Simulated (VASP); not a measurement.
# Structure of Tb

Tb, hexagonal, space group P6₃/mmc (No. 194), a = 3.551 Å and c = 5.575 Å. The picture shows the structure after relaxing cell and atoms with PBEsol in VASP.

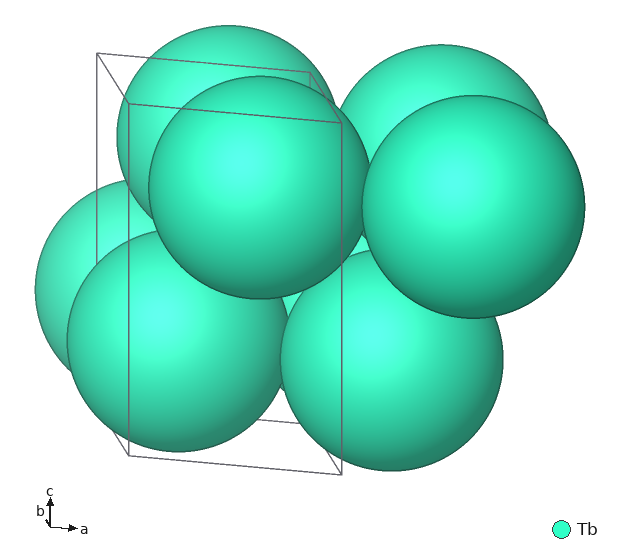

Balls are drawn so that nearest neighbours touch.

Around each Tb lie twelve Tb, at the corners of an anticuboctahedron, 3.46–3.55 Å away.

The conventional cell holds 2 formula units in 60.9 Å³, which makes a density of 8.67 g/cm³.

Run time: 66 s on 4 MPI ranks of Intel Xeon 6975P-C (Granite Rapids), shared host (VASP, cell relaxation, PBEsol, spin-polarised, Tb, 2 atoms, k-mesh 16×16×8, cutoff 520 eV).
